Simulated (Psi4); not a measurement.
# M06-L/aug-cc-pVDZ run of C2H5F (SMILES CCF)

Aim: the energy change on altering one bond length of C2H5F at M06-L/aug-cc-pVDZ, from 2 runs. 

The results are computed with Psi4 1.11.

2 further runs of the same task are left out: 1 that didn't finish, 1 set aside as unsound or not needed.

**The experiment to reproduce.**

From NIST CCCBDB, for the gas: dipole moment 1.96 D.

The runs below are set against these values where they give the same quantity.

### Step 1. The system as given

C2H5F: 8 atoms, total charge 0, spin state singlet. SMILES: `CCF`. Geometry: relaxed at PBE0-D4/def2-TZVP.

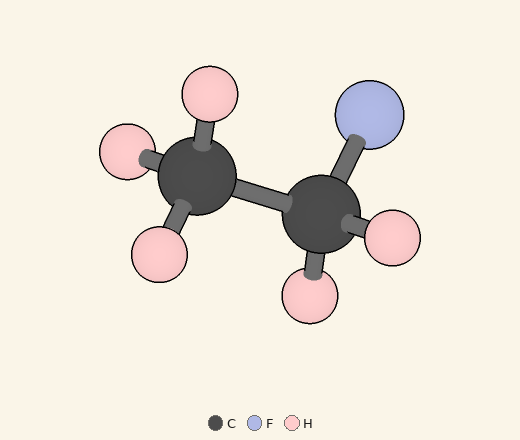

The structure, seen from a chosen angle (carbon dark grey, fluorine light blue, hydrogen pink).

### Step 2. Energy and gradient at M06-L/aug-cc-pVDZ

The input, calc.in:

```
memory 1600 MB

molecule {
  0 1
  C     -0.431700     0.566900    -0.264600
  C      0.378400    -0.599100     0.230500
  F      1.663300    -0.186400     0.546500
  H     -1.443900     0.237400    -0.512600
  H      0.018600     0.998500    -1.160400
  H     -0.500300     1.343000     0.499800
  H      0.464000    -1.381500    -0.529800
  H     -0.056300    -1.036000     1.134800
  symmetry c1
  no_reorient
  no_com
}

set {
  basis aug-cc-pVDZ
  puream true
  e_convergence 1e-09
  d_convergence 1e-08
  scf_type pk
  dft_radial_points 99
  dft_spherical_points 590
}

result, w = gradient('m06-l', return_wfn=True)
oeprop(w, 'MAYER_INDICES', 'WIBERG_LOWDIN_INDICES', 'LOWDIN_CHARGES', title='M06-L')
print_variables()
```

Started as:

```bash
$ psi4 -n 1 calc.in calc.out
```

calc.out:

```text
[...]
  Running in c1 symmetry.
[...]
  Nuclear repulsion =   79.415969119109732
[...]
  Multiplicity = 1
[...]
  Nalpha       = 13
  Nbeta        = 13
[...]
    Number of basis functions: 114
[...]
   @RKS iter   1:  -178.72214755757022   -2.87263e-01   6.88882e-03 ADIIS/DIIS
[...]
   @RKS iter  12:  -179.05350570895325   -1.59162e-12   2.20318e-09 DIIS
[...]
    Orbital Energies [Eh]
    ---------------------
    Doubly Occupied:
       1A    -24.497369     2A    -10.131911     3A    -10.059091
       4A     -1.171497     5A     -0.731725     6A     -0.593436
       7A     -0.459758     8A     -0.453266     9A     -0.414000
      10A     -0.359129    11A     -0.358674    12A     -0.301357
      13A     -0.292144
[...]
  @RKS Final Energy:  -179.05350570895325
   => Energetics <=
    Nuclear Repulsion Energy =             79.4159691191097323
    One-Electron Energy =                -402.2263455423318419
    Two-Electron Energy =                 166.9409104202323135
    DFT Exchange-Correlation Energy =     -23.1840397059634533
    Empirical Dispersion Energy =           0.0000000000000000
    VV10 Nonlocal Energy =                  0.0000000000000000
    Total Energy =                       -179.0535057089532529
[...]
 Multipole Moments:
 ------------------------------------------------------------------------------------
     Multipole            Electronic (a.u.)      Nuclear  (a.u.)        Total (a.u.)
 ------------------------------------------------------------------------------------
 L = 1.  Multiply by 2.5417464519 to convert [e a0] to [Debye]
 Dipole X            :        -25.5075306           24.8158835           -0.6916471
 Dipole Y            :          3.1025900           -3.2302978           -0.1277079
 Dipole Z            :         -8.0239214            7.8342376           -0.1896838
 Magnitude           :                                                    0.7284676
[...]
  -Total Gradient:
     Atom            X                  Y                   Z
    ------   -----------------  -----------------  -----------------
       1       -0.001912705312     0.003009457103    -0.001165570546
       2        0.008413596784    -0.002719504654     0.003155167766
       3       -0.009466494000    -0.002681331253    -0.002397376869
       4        0.002600895296     0.000673605808     0.000672668472
       5       -0.000985693793    -0.001574611552     0.002535072272
       6        0.000393058696    -0.002519117116    -0.001913867034
       7       -0.000348100698     0.003457401973     0.002193956364
       8        0.001297147446     0.002360876762    -0.003084052890
[...]
```

Wall time 65 s (1 thread of Intel Xeon Platinum 8488C (Sapphire Rapids), shared host); peak memory 0.69 GiB.

### Step 3. The distorted shape: the energy at M06-L/aug-cc-pVDZ

The input, calc.in:

```
memory 1.6 GB

molecule molecule1 {
  0 1
  C
  C 1 r2
  F 2 r3 1 a3
  H 1 r4 2 a4 3 d4
  H 1 r5 4 a5 2 d5
  H 1 r6 4 a6 2 d6
  H 2 r7 3 a7 1 d7
  H 2 r8 7 a8 3 d8

  r2 = 1.503643
  r3 = 1.386054
  a3 = 110.09735
  r4 = 1.092988
  a4 = 109.86921
  d4 = -179.99878
  r5 = 1.6373
  a5 = 108.36247
  d5 = 121.14449
  r6 = 1.091487
  a6 = 108.36434
  d6 = -121.15127
  r7 = 1.094319
  a7 = 107.38351
  d7 = 121.66408
  r8 = 1.094351
  a8 = 108.64763
  d8 = -115.84888
  units angstrom
  symmetry c1
}

set {
  basis                aug-cc-pVDZ
  puream               true
  e_convergence        1e-09
  d_convergence        1e-08
  scf_type             pk
  dft_radial_points    99
  dft_spherical_points 590
}

e, wfn = energy('m06-l', return_wfn=True)
oeprop(wfn, 'QUADRUPOLE', 'MULLIKEN_CHARGES', 'WIBERG_LOWDIN_INDICES', title='M06-L')
```

Started as:

```bash
$ psi4 calc.in calc.out -n 1
```

calc.out:

```text
[...]
  Running in c1 symmetry.
[...]
  Nuclear repulsion =   77.849462459794182
[...]
  Multiplicity = 1
[...]
  Nalpha       = 13
  Nbeta        = 13
[...]
    Number of basis functions: 114
[...]
   @RKS iter   1:  -178.56750858461433   -2.51947e-01   7.34189e-03 DIIS/ADIIS
[...]
   @RKS iter  13:  -178.97894443972626   -1.64846e-12   2.58810e-09 DIIS
[...]
    Orbital Energies [Eh]
    ---------------------
    Doubly Occupied:
       1A    -24.500569     2A    -10.139808     3A    -10.100009
       4A     -1.174582     5A     -0.730121     6A     -0.586572
       7A     -0.463618     8A     -0.452623     9A     -0.416941
      10A     -0.364986    11A     -0.320046    12A     -0.305820
      13A     -0.281661
[...]
  @RKS Final Energy:  -178.97894443972626
   => Energetics <=
    Nuclear Repulsion Energy =             77.8494624597941822
    One-Electron Energy =                -399.0109694227695627
    Two-Electron Energy =                 165.2247076667664203
    DFT Exchange-Correlation Energy =     -23.0421451435172848
    Empirical Dispersion Energy =           0.0000000000000000
    VV10 Nonlocal Energy =                  0.0000000000000000
    Total Energy =                       -178.9789444397262628
[...]
 Multipole Moments:
 ------------------------------------------------------------------------------------
     Multipole            Electronic (a.u.)      Nuclear  (a.u.)        Total (a.u.)
 ------------------------------------------------------------------------------------
 L = 1.  Multiply by 2.5417464519 to convert [e a0] to [Debye]
 Dipole X            :          0.5377670           -0.3807398            0.1570273
 Dipole Y            :         -3.0744094            3.8036834            0.7292740
 Dipole Z            :          3.8767768           -4.0816354           -0.2048586
 Magnitude           :                                                    0.7736053
 L = 2.  Multiply by 1.3450342976 to convert [e a0^2] to [Debye ang]
 Quadrupole XX       :        -28.3807357           14.7457690          -13.6349666
 Quadrupole XY       :         -1.0793394            1.2776317            0.1982923
[...]
  Mulliken Charges: (a.u.)
   Center  Symbol    Alpha    Beta     Spin     Total
       1     C     2.96805  2.96805  0.00000  0.06390
       2     C     2.62741  2.62741  0.00000  0.74518
       3     F     4.75060  4.75060  0.00000 -0.50121
       4     H     0.54641  0.54641  0.00000 -0.09282
       5     H     0.43947  0.43947  0.00000  0.12106
       6     H     0.54872  0.54872  0.00000 -0.09744
       7     H     0.55834  0.55834  0.00000 -0.11669
       8     H     0.56099  0.56099  0.00000 -0.12198
   Total alpha = 13.00000, Total beta = 13.00000, Total charge =  0.00000
[...]
```

Wall time 58 s (1 thread of Intel Xeon Platinum 8488C (Sapphire Rapids), shared host); peak memory 0.68 GiB.

### Step 4. Outcome

At M06-L/aug-cc-pVDZ:

| quantity | value |
| --- | --- |
| first shape: total energy | -179.05351 Eh |
| first shape: dipole moment | 1.85 D |
| first shape: HOMO energy | -7.95 eV |
| first shape: LUMO energy | -0.13 eV |
| first shape: HOMO–LUMO gap | 7.82 eV |
| first shape: largest force on an atom | 0.521 eV/Å |
| distorted shape: total energy | -178.97894 Eh |
| distorted shape: dipole moment | 1.97 D |
| distorted shape: HOMO energy | -7.66 eV |
| distorted shape: LUMO energy | -1.07 eV |
| distorted shape: HOMO–LUMO gap | 6.59 eV |
| energy change with the C1–H5 bond stretched from 1.092 to 1.637 Å | 2.029 eV |

With the C1–H5 bond stretched from 1.092 to 1.637 Å the energy rises by 2.03 eV (196 kJ/mol). The first shape isn't relaxed at this level, so the change isn't measured from a minimum. The largest force (first shape) is 0.52 eV/Å: the shape isn't a stationary point for this species at this level. Experiment gives 1.96 D for the dipole moment (NIST CCCBDB), so the computed value is 0.11 D (6 %) too low.
